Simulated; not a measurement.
## AlPt with Au on a Pt site: unfolded bands

How much of the parent's band structure survives the defect in AlPt with Au on a Pt site? Spin–orbit coupling is left out of the bands throughout.

Program: an electronic-structure code. Level of theory: DFT, LDA, plane-wave PAW, default files, scalar-relativistic. Results are calculated unless marked as measured.

## 1. The host crystal

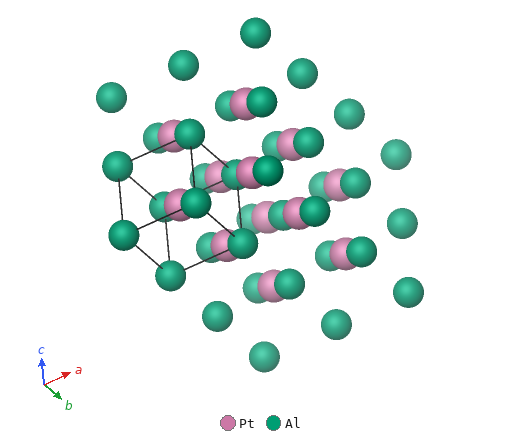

The cell as given, from a free direction (platinum pink, aluminium teal). 2×3×2 cells are drawn. Some periodic images of atoms are drawn too.

## 2. The host crystal

The perfect host is the reference for the supercell.

input.yaml

```yaml
crystal:
  lattice:
    - [3.091546, 0.0, 0.0]
    - [0.0, 3.091546, 0.0]
    - [0.0, 0.0, 3.091546]
  atoms:
    - { symbol: Pt, position: [0.5, 0.5, 0.5] }
    - { symbol: Al, position: [0.0, 0.0, 0.0] }
kpoints:
  mp_grid: { grid: [12, 12, 12] }
  band_path:
    path:
      - [[0.0, 0.0, 0.0], [0.0, 0.5, 0.0], [0.5, 0.5, 0.0], [0.0, 0.0, 0.0], [0.5, 0.5, 0.5], [0.0, 0.5, 0.0]]
      - [[0.5, 0.5, 0.5], [0.5, 0.5, 0.0]]
    npoints: 11
scf:
  occupations: { method: fermi_dirac, width: 0.05 }
  n_extra_bands: 12
hamiltonian:
  xc: lda
  pseudopotentials: { kind: paw }
output:
  forces: true
  stress: true
  dos:
    projected: true
    de: 0.05
    e_range: [-30, 12]
    nscf_kmesh: { grid: [18, 18, 18] }
  fatbands: true
```

The run is started by

```sh
dft run input.yaml --threads 4 --pin off --max-ram 12288MiB --backend cpu --events-out ev --progress --plain --runs-dir out
```

Numbers of over 12 decimals in the logs are rounded to 6 here.

What it wrote:

```text
scf.n_extra_bands = 12 over 11 filled bands (N_el = 21.0): the run solves 23 bands
Engine: dft, x86_64-unknown-linux-gnu
Pseudopotentials: kind: paw
Pseudopotential: Pt, paw, valence charge 18, recommended cutoff 420 eV (normal), Pt.paw
Pseudopotential: Al, paw, valence charge 3, recommended cutoff 420 eV (normal), Al.paw
Functional definition: SPW92
  exchange = slater_x
  correlation = pw_c
Crystal: 2 atoms, lattice volume = 29.548 Å³
Basis set: ecut = 420 eV, 587 PW (Γ)
Bands: 23, of which v1, the nominal top of the filled ones, is band 11 counted from 1 (10 counted from 0)
Symmetry: 48 space group operations
Space group: Pm-3m (ITA 221), of the structure as read, at distance tolerance 3.1e-5 Å
k-points: 84 of 1728
Non-local potential: Pt, projectors of the file, l = 0: 3, l = 1: 2, l = 2: 2, l = 3: 1
Non-local potential: Al, projectors of the file, l = 0: 2, l = 1: 2, l = 2: 1
PAW form: soft (Blöchl's): semilocal exchange-correlation on the pseudo side does not see the compensation charge
PAW frozen core: Pt, regenerated for the run's functional, and the local potential with it (the file was generated under x = pbe(κ = 0.804, μ = 0.219515), c = pbe(β = 0.066725))
PAW frozen core: Al, regenerated for the run's functional, and the local potential with it (the file was generated under x = pbe(κ = 0.804, μ = 0.219515), c = pbe(β = 0.066725))
PAW one-centre angular grid: Pt, 590 points (default); XC on 64 Gauss nodes
PAW one-centre angular grid: Al, 110 points (default); XC on 64 Gauss nodes
Initial density: superposition of atomic densities (neutral atoms: chi_scale 0, normalization atom), corrected by the library's trained network
Initial wavefunctions: pseudopotential atomic-orbital guess
Functional: x = slater, c = lda
SCF iter   1: F=—  HF=-12759.727806 eV  |F-HF|=—  |Δ(HF+E_count)|=         —  Δρ=4.09e-3  dr2=1.67e-3  ethr=1.77e-3  ⟨swp⟩=5.3  Hψ=8950  notcnv=0  defer=132
preconditioner: auto → none  [metal: Δε(μ)=0.103 eV  Ē_g=17.881 eV  σ=0.050 eV  W_gap=0.45  n_scr=6 (ndim 8)  ℏωp=24.6 eV  f_vac=0.000  D(μ)=0.62/eV (n_scr^D=0)  sad-step TF]
SCF iter   2: F=—  HF=-12759.728365 eV  |F-HF|=—  |Δ(HF+E_count)|=   5.59e-4  Δρ=2.38e-3  dr2=7.88e-4  ethr=7.97e-6  ⟨swp⟩=2.1  Hψ=3027  notcnv=0  defer=260
SCF iter   3: F=—  HF=-12759.728263 eV  |F-HF|=—  |Δ(HF+E_count)|=   1.02e-4  Δρ=2.80e-4  dr2=1.26e-5  ethr=3.75e-6  ⟨swp⟩=1.2  Hψ=1652  notcnv=0  defer=260
SCF iter   4: F=—  HF=-12759.728255 eV  |F-HF|=—  |Δ(HF+E_count)|=   8.13e-6  Δρ=1.17e-4  dr2=3.79e-6  ethr=5.99e-8  ⟨swp⟩=2.0  Hψ=2326  notcnv=0  defer=260
iter 5 did not close the SCF: its close was put off for the readings that it lacked (scf_convergence_deferred on its scf_iter line)
SCF iter   5: F=-12759.728254 eV  HF=-12759.728254 eV  |F-HF|=1.01e-8  |Δ(HF+E_count)|=   1.09e-6  Δρ=1.37e-5  dr2=1.84e-8  ethr=1.81e-8  ⟨swp⟩=2.5  Hψ=2131  notcnv=0  defer=260
SCF iter   6: F=-12759.728254 eV  HF=-12759.728254 eV  |F-HF|=1.82e-10  |Δ(HF+E_count)|=   7.63e-9  Δρ=2.19e-6  dr2=3.68e-10  ethr=8.75e-11  ⟨swp⟩=5.9  Hψ=8156  notcnv=0
SCF 1 converged in 6 iterations: F = -12759.728254 eV  dr2 = 3.68e-10
  greatest PAW one-centre occupation: 1.000 electrons in one spin orbital (limit 2), on the Pt atom at site 0 (counted from 0), in its partial waves of l = 0
NSCF: frozen V_eff on 68 k-points
NSCF: frozen V_eff on 220 k-points
SCF converged after 6 iterations
Free energy (F): -12759.728254 eV
Harris-Foulkes:  -12759.728254 eV  (|F-HF|=1.82e-10)
Internal energy: -12759.723147 eV  (E = F + TS)
E sigma→0 (E₀):  -12759.725700 eV
Entropy (-TS):   -0.005107 eV (-2.553 meV/atom)
Fermi energy:    16.601832 eV
--- Per-component energies (eV) ---
  E_band       = -226.255289
  E_kinetic    = 664.959184
  E_local      = -2160.228889  (includes V_loc(G=0)·N_el)
  E_nonlocal   = 216.387944
  E_hartree    = 843.248185
  E_xc         = -301.424369
  E_vxc        = -334.322275  (∫ρ·V_xc dr)
  E_paw        = -9621.115893  (= ΣΔE_a)
  E_vpaw       = -299.547115  (= ΣTr[D̂ρ^β])
  E_aug_tail   = 0.000173  (compensation charges beyond the density's cutoff)
  E_ewald      = -2402.069067
  E_core_change = 0.519586  (= ΣΔE_core)
  E_smearing   = -0.005107  (= −TS)
  E_closure    = -0.000000  (closes the sum)
  Σ components = -12759.728254   (vs F -12759.728254, Δ=0.00e0)
--- Forces (eV/Å), atoms counted from 1 ---
  atom   1  Pt     0.00000000    -0.00000000    -0.00000000
  atom   2  Al    -0.00000000     0.00000000     0.00000000
  max |Σ_I F_I| component: 2.23e-29 eV/Å
--- Stress (GPa, compression-positive) ---
       -9.764784       0.000000       0.000000
       -0.000000      -9.764784       0.000000
        0.000000       0.000000      -9.764784
  P = ⅓ Tr σ = -9.7648 GPa (-97.648 kbar)
--- Band table (eV; the first three rows and the last of 84) ---
  k-point 0: bands = [... 7 lower, 13.9804, 13.9804, 13.9804, 20.4344, 20.4344, 20.4344, 25.6653, 25.6653, ... 8 higher]
  k-point 1: bands = [... 7 lower, 13.8565, 13.8565, 13.9932, 19.6859, 20.6644, 20.6644, 25.4287, 25.8478, ... 8 higher]
  k-point 2: bands = [... 7 lower, 13.5478, 13.5478, 14.0285, 18.2647, 21.2914, 21.2914, 24.8293, 26.0067, ... 8 higher]
  k-point 83: bands = [... 7 lower, 15.2827, 15.2827, 17.1080, 18.4107, 18.4107, 18.4107, 21.2861, 22.6176, ... 8 higher]
```

Run time: 7.8 s. Hardware: 4 threads of AMD EPYC 9R14 (Zen 4), shared host; peak memory 0.47 GiB.

Numbers from this step:

- free energy: -12759.7283 eV
- energy at zero smearing: -12759.7257 eV
- smearing term TS: 0.005107 eV
- Fermi energy: 16.60 eV
- symmetry operations: 48
- pressure: -9.765 GPa
- zero of energy: Fermi level
- share of occupied states in no projected shell: 0.0107 of the occupied states in the window
- DOS at the Fermi level: 0.6879 states/eV/cell

The electronic bands at the labelled points (eV, zero at the Fermi level; # counts the bands kept):

| point | #3 | #4 | #5 | #6 | #7 | #8 | #9 | #10 |
| --- | --- | --- | --- | --- | --- | --- | --- | --- |
| Γ | -5.57 | -2.62 | -2.62 | -2.62 | 3.83 | 3.83 | 3.83 | 9.06 |
| X | -4.99 | -4.04 | -4.04 | -2.42 | -0.92 | 6.19 | 8.54 | 8.54 |
| M | -3.69 | -3.69 | -3.06 | -3.06 | -1.40 | 0.93 | 3.32 | 8.32 |
| Γ | -5.57 | -2.62 | -2.62 | -2.62 | 3.83 | 3.83 | 3.83 | 9.06 |
| R | -6.39 | -1.32 | -1.32 | 0.51 | 1.81 | 1.81 | 1.81 | 4.68 |
| X | -4.99 | -4.04 | -4.04 | -2.42 | -0.92 | 6.19 | 8.54 | 8.54 |
| jump to R | -6.39 | -1.32 | -1.32 | 0.51 | 1.81 | 1.81 | 1.81 | 4.68 |
| M | -3.69 | -3.69 | -3.06 | -3.06 | -1.40 | 0.93 | 3.32 | 8.32 |

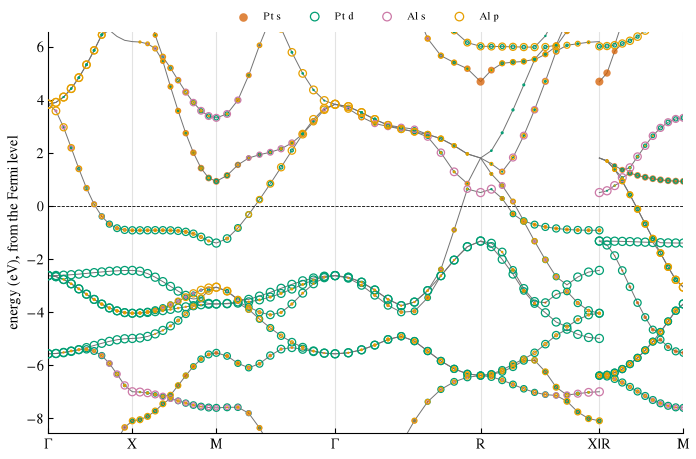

Electronic bands along the path; dots are coloured as in the legend, and their area grows with the weight.

Recipe: projected DOS times atomic cross section and asymmetry factor (linear light, 0° from the polarisation), occupied states only, Fermi edge at 300 K, a Lorentzian width of 0.1 eV growing by 0.08 eV per eV of binding energy, and a resolution of 0.1 eV. Curves are cut 10 eV under the photon energy, above any shell that the free atom's threshold puts out of reach, or at the lower edge of the window: 11.2 eV at 21.2 eV, 13 eV at 100 eV, 13 eV at 150 eV, 13 eV at 1486.7 eV and 13 eV at 9251.7 eV. Matrix elements of the solid and inelastic losses aren't modelled, nor non-dipole terms, which matter above 3 keV.

Share of each shell in the spectrum's area (%), by photon energy:

| shell | 21.2 eV | 100 eV | 150 eV | 1486.7 eV | 9251.7 eV |
| --- | --- | --- | --- | --- | --- |
| Pt 6s | 0.2 | 0.3 | 1.4 | 1.1 | 4.7 |
| Pt 5d | 98.0 | 91.2 | 76.2 | 96.6 | 93.4 |
| Al 3s | 1.2 | 3.2 | 9.2 | 1.8 | 1.5 |
| Al 3p | 0.3 | 5.2 | 13.3 | 0.3 | 0.0 |

At this lattice the functional leaves a pressure of -9.8 GPa, which narrows the bands against the functional's own equilibrium. At the Fermi level the DOS is 0.69 states/eV a cell, and on the broadened curves Pt 5d holds 42 % of the total there.

## 3. Relaxation

System of this step: Al8Pt7Au. The cell holds 16 atoms: 7 Pt, 1 Au and 8 Al. Its edges and angles: a = 6.183 Å, b = 6.183 Å, c = 6.183 Å, α = 90.0°, β = 90.0°, γ = 90.0°. It derives from AlPt. How the cell was made: dopant; site: Pt; dopant: Au. Nearest the centre at fractional (0.750, 0.250, 0.250): Au5 at 0.00 Å, Al14 at 2.68 Å, Al15 at 2.68 Å, Al16 at 2.68 Å, Al13 at 2.68 Å, Al10 at 2.68 Å, Al11 at 2.68 Å, Al12 at 2.68 Å.

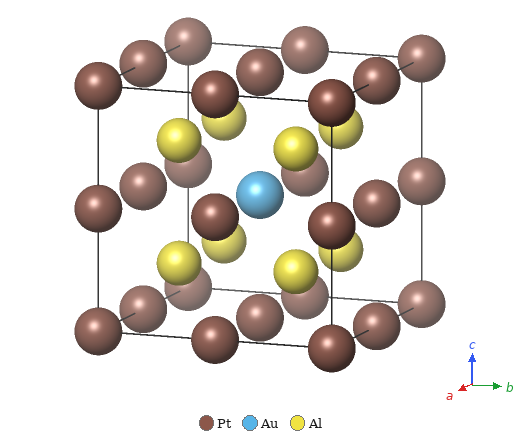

The cell of this step (platinum brown, gold blue, aluminium yellow). Some periodic images of atoms are drawn too.

Atoms near a foreign or missing neighbour move off the ideal sites, so they are relaxed first.

input.yaml

```yaml
crystal:
  lattice:
    - [6.183092, 0.0, 0.0]
    - [0.0, 6.183092, 0.0]
    - [0.0, 0.0, 6.183092]
  atoms:
    - { symbol: Pt, position: [0.25, 0.25, 0.25] }
    - { symbol: Pt, position: [0.25, 0.25, 0.75] }
    - { symbol: Pt, position: [0.25, 0.75, 0.25] }
    - { symbol: Pt, position: [0.25, 0.75, 0.75] }
    - { symbol: Au, position: [0.75, 0.25, 0.25] }
    - { symbol: Pt, position: [0.75, 0.25, 0.75] }
    - { symbol: Pt, position: [0.75, 0.75, 0.25] }
    - { symbol: Pt, position: [0.75, 0.75, 0.75] }
    - { symbol: Al, position: [0.0, 0.0, 0.0] }
    - { symbol: Al, position: [0.0, 0.0, 0.5] }
    - { symbol: Al, position: [0.0, 0.5, 0.0] }
    - { symbol: Al, position: [0.0, 0.5, 0.5] }
    - { symbol: Al, position: [0.5, 0.0, 0.0] }
    - { symbol: Al, position: [0.5, 0.0, 0.5] }
    - { symbol: Al, position: [0.5, 0.5, 0.0] }
    - { symbol: Al, position: [0.5, 0.5, 0.5] }
kpoints:
  mp_grid: { grid: [6, 6, 6] }
scf:
  occupations: { method: fermi_dirac, width: 0.05 }
  n_extra_bands: 18
hamiltonian:
  xc: lda
  pseudopotentials: { kind: paw }
output:
  forces: true
relax:
  f_tol: 0.04
  max_steps: 40
```

What it wrote:

```text
[...]
Crystal: 16 atoms, lattice volume = 236.383 Å³
Basis set: ecut = 420 eV, 4625 PW (Γ)
Bands: 103, of which v1, the nominal top of the filled ones, is band 85 counted from 1 (84 counted from 0)
Symmetry: 48 space group operations
[...]
k-points: 20 of 216
[...]
SCF iter   1: F=—  HF=-102696.670051 eV  |F-HF|=—  |Δ(HF+E_count)|=         —  Δρ=4.63e-3  dr2=4.47e-2  ethr=1.77e-3  ⟨swp⟩=5.5  Hψ=7613  notcnv=0  defer=54
[...]
SCF iter   6: F=-102696.663744 eV  HF=-102696.663745 eV  |F-HF|=1.14e-6  |Δ(HF+E_count)|=   3.02e-6  Δρ=1.98e-5  dr2=1.51e-6  ethr=1.20e-8  ⟨swp⟩=2.0  Hψ=5940  notcnv=0
SCF 1 converged in 6 iterations: F = -102696.663744 eV  dr2 = 1.51e-6
[...]
relax step   1: F+E_penalty+E_count = -102696.66374398 eV  Δ(F+E_penalty+E_count) = +0.000e0 eV  max|allowed force component| = 2.003e-1 eV/Å  Δτ_max = 0.0000 Å  (6 SCF iters, dr2 threshold 4.00e-5 eV, accepted)
[...]
iter 1 solved again at ethr=3.11e-5 eV; its pass at ethr=3.10e-3 eV (dr2=5.25e-2 eV) is discarded
[...]
SCF iter   6: F=-102696.708869 eV  HF=-102696.708869 eV  |F-HF|=3.30e-7  |Δ(HF+E_count)|=   1.03e-6  Δρ=1.34e-5  dr2=4.92e-7  ethr=1.48e-9  ⟨swp⟩=4.0  Hψ=5875  notcnv=0
SCF 2 converged in 6 iterations: F = -102696.708869 eV  dr2 = 4.92e-7
[...]
relax step   2: F+E_penalty+E_count = -102696.70886878 eV  Δ(F+E_penalty+E_count) = -4.512e-2 eV  max|allowed force component| = 3.552e-2 eV/Å  Δτ_max = 0.0394 Å  (6 SCF iters, dr2 threshold 2.51e-6 eV, accepted)
[...]
SCF iter   3: F=-102696.708869 eV  HF=-102696.708869 eV  |F-HF|=2.72e-8  |Δ(HF+E_count)|=   2.11e-8  Δρ=2.96e-6  dr2=3.93e-8  ethr=5.92e-11  ⟨swp⟩=3.0  Hψ=5492  notcnv=0
SCF 3 converged in 3 iterations: F = -102696.708869 eV  dr2 = 3.93e-8
relax step   3: F+E_penalty+E_count = -102696.70886900 eV  Δ(F+E_penalty+E_count) = -2.199e-7 eV  max|allowed force component| = 3.555e-2 eV/Å  Δτ_max = 0.0000 Å  (3 SCF iters, accepted)
SCF converged after 3 iterations
Free energy (F): -102696.708869 eV
[...]
Internal energy: -102696.670045 eV  (E = F + TS)
E sigma→0 (E₀):  -102696.689457 eV
Entropy (-TS):   -0.038824 eV (-2.427 meV/atom)
Fermi energy:    16.767504 eV
[...]
--- Forces (eV/Å), atoms counted from 1 ---
  atom   1  Pt    -0.00000000     0.00000000    -0.00000000
  atom   2  Pt    -0.00000000     0.00000000    -0.00000000
  atom   3  Pt    -0.00000000    -0.00000000    -0.00000000
  atom   4  Pt     0.00000000    -0.00000000    -0.00000000
  atom   5  Au    -0.00000000     0.00000000     0.00000000
  atom   6  Pt     0.00000000     0.00000000    -0.00000000
  atom   7  Pt    -0.00000000    -0.00000000    -0.00000000
  atom   8  Pt     0.00000000     0.00000000     0.00000000
  atom   9  Al    -0.03555312     0.03555312     0.03555312
  atom  10  Al    -0.03555312     0.03555312    -0.03555312
  atom  11  Al    -0.03555312    -0.03555312     0.03555312
  atom  12  Al    -0.03555312    -0.03555312    -0.03555312
  atom  13  Al     0.03555312     0.03555312     0.03555312
  atom  14  Al     0.03555312     0.03555312    -0.03555312
  atom  15  Al     0.03555312    -0.03555312     0.03555312
  atom  16  Al     0.03555312    -0.03555312    -0.03555312
  max |Σ_I F_I| component: 5.55e-17 eV/Å
--- Relaxed structure (3 steps of the walk, 3 accepted, 0 SCFs on fresh bases) ---
  F+E_penalty+E_count = -102696.70886900 eV   max|allowed force component| = 3.555e-2 eV/Å
  atoms:
    - { symbol: Pt, position: [0.25, 0.25, 0.25] }
    - { symbol: Pt, position: [0.25, 0.25, 0.750000] }
    - { symbol: Pt, position: [0.25, 0.750000, 0.25] }
    - { symbol: Pt, position: [0.25, 0.750000, 0.750000] }
    - { symbol: Au, position: [0.750000, 0.25, 0.25] }
    - { symbol: Pt, position: [0.750000, 0.25, 0.750000] }
    - { symbol: Pt, position: [0.750000, 0.750000, 0.25] }
    - { symbol: Pt, position: [0.750000, 0.750000, 0.750000] }
    - { symbol: Al, position: [0.00367935, -0.00367935, -0.00367935] }
    - { symbol: Al, position: [0.00367935, -0.00367935, 0.503679] }
    - { symbol: Al, position: [0.00367935, 0.503679, -0.00367935] }
    - { symbol: Al, position: [0.00367935, 0.503679, 0.503679] }
    - { symbol: Al, position: [0.496321, -0.00367935, -0.00367935] }
    - { symbol: Al, position: [0.496321, -0.00367935, 0.503679] }
    - { symbol: Al, position: [0.496321, 0.503679, -0.00367935] }
    - { symbol: Al, position: [0.496321, 0.503679, 0.503679] }
```

Run time: 9.6 s. Hardware: 4 threads; peak memory 1.1 GiB; 36 s of CPU time.

This run has no spin polarisation although its electron count is odd.

Relaxation path:

| step | energy less that of the first step (eV) | largest force component (eV/Å) |
| --- | --- | --- |
| 1 | 0.0000 | 0.2003 |
| 2 | -0.0451 | 0.0355 |
| 3 | -0.0451 | 0.0356 |

The run keeps the 48 symmetry operations that it works with, so distortions that break them were not tested.

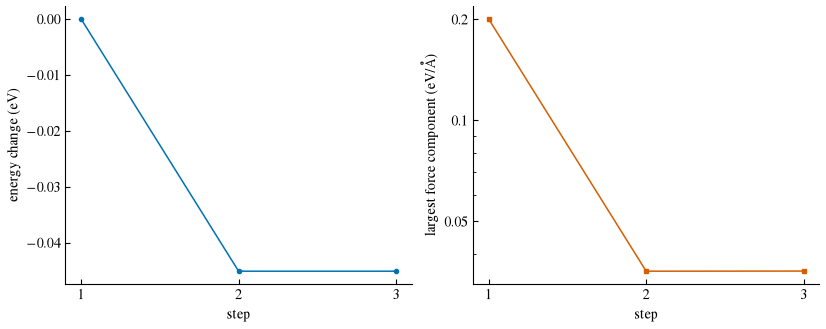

Energy and largest force along the relaxation.

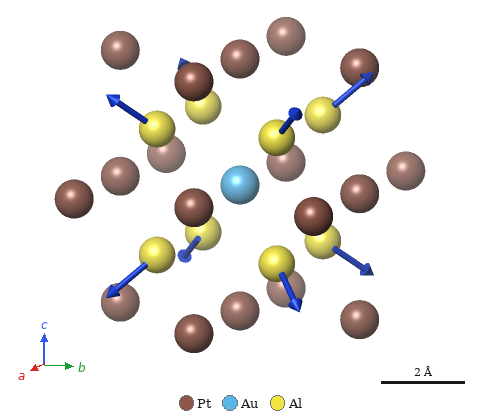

Displacements in the relaxation near the centre, exaggerated; the longest in the cell stands for 0.04 Å.

The atoms that moved most (Å):

| atom | dx | dy | dz | length |
| --- | --- | --- | --- | --- |
| Al13 | -0.023 | -0.023 | -0.023 | 0.039 |
| Al9 | 0.023 | -0.023 | -0.023 | 0.039 |
| Al15 | -0.023 | 0.023 | -0.023 | 0.039 |
| Al14 | -0.023 | -0.023 | 0.023 | 0.039 |
| Al11 | 0.023 | 0.023 | -0.023 | 0.039 |
| Al10 | 0.023 | -0.023 | 0.023 | 0.039 |
| Al16 | -0.023 | 0.023 | 0.023 | 0.039 |
| Al12 | 0.023 | 0.023 | 0.023 | 0.039 |

The relaxed structure:

```cif
data_structure
_symmetry_space_group_name_H-M 'P 1'
_symmetry_Int_Tables_number 1
_cell_length_a 6.1831
_cell_length_b 6.1831
_cell_length_c 6.1831
_cell_angle_alpha 90.000
_cell_angle_beta 90.000
_cell_angle_gamma 90.000
_cell_volume 236.38
loop_
_atom_site_label
_atom_site_type_symbol
_atom_site_fract_x
_atom_site_fract_y
_atom_site_fract_z
_atom_site_occupancy
Pt1 Pt 0.25000 0.25000 0.25000 1
Pt2 Pt 0.25000 0.25000 0.75000 1
Pt3 Pt 0.25000 0.75000 0.25000 1
Pt4 Pt 0.25000 0.75000 0.75000 1
Au5 Au 0.75000 0.25000 0.25000 1
Pt6 Pt 0.75000 0.25000 0.75000 1
Pt7 Pt 0.75000 0.75000 0.25000 1
Pt8 Pt 0.75000 0.75000 0.75000 1
Al9 Al 0.00368 0.99632 0.99632 1
Al10 Al 0.00368 0.99632 0.50368 1
Al11 Al 0.00368 0.50368 0.99632 1
Al12 Al 0.00368 0.50368 0.50368 1
Al13 Al 0.49632 0.99632 0.99632 1
Al14 Al 0.49632 0.99632 0.50368 1
Al15 Al 0.49632 0.50368 0.99632 1
Al16 Al 0.49632 0.50368 0.50368 1
```

Numbers from this step:

```yaml
free_energy: -102696.7089 eV
energy_at_zero_smearing: -102696.6895 eV
smearing_term_ts: 0.03882 eV
fermi_energy: 16.77 eV
```

The relaxation ends 2.8 meV an atom lower, with a largest force component of 0.036 eV/Å.

[end of part 1 of 2]

[Logs are printed without paths, hosts, clocks, repeated set-up lines and the standing remarks that a program may print on its own settings, such as how far it seeks lower states.]

[Hosts, paths, dates, database ids (printed as entryN), source tags and the programs' standing remarks are cut or masked in the printed files.]

[Maps of the electrostatic potential energy from the program leave out the sawtooth potential of an applied field or a dipole correction, so their vacuum need not be flat; work functions include it.]
